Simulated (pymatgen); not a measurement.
# BaPr₂NiO₅ with part of its O replaced by S

BaPr₂NiO₅ (space group Immm, No. 71); a = 3.834 Å, b = 5.962 Å and c = 11.698 Å. Kinematic patterns for neutrons of 1.622 Å, with 40 % of the O atoms replaced at random by S. Each pattern is scaled to its strongest line.

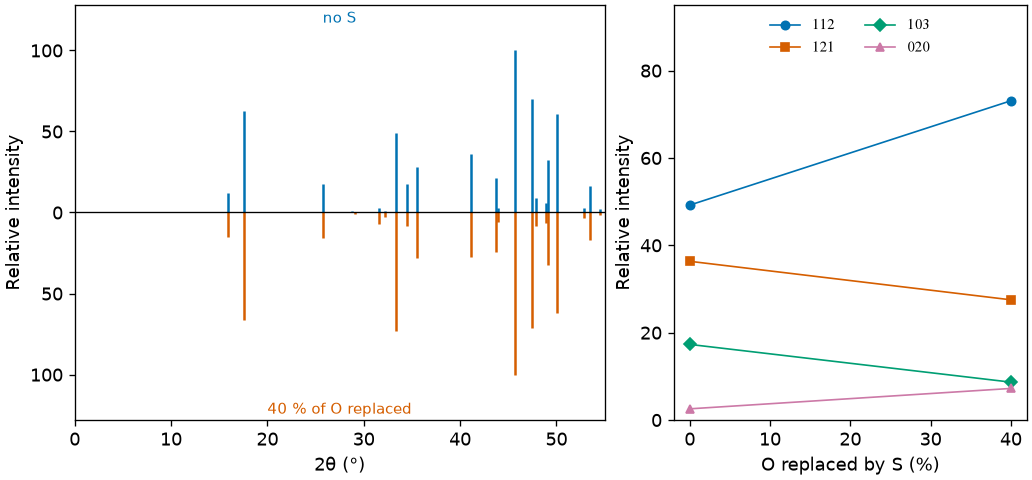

(112) at 33.38° changes most, from 49 % of the strongest line to 73 %. For neutrons O has a scattering length of 5.8 fm and S one of 2.8 fm, so the site's average goes to 4.6 fm. The cell was kept fixed, so the lines stay where they are; in a real solid solution the lattice constants would change too and shift them.

Values given without a source come from calculations.

Wall times of the underlying runs (pymatgen, neutron powder pattern, BaPr2NiO5): 2 runs, 1.2 s each, on 1 thread of Arm Neoverse V2, shared host.
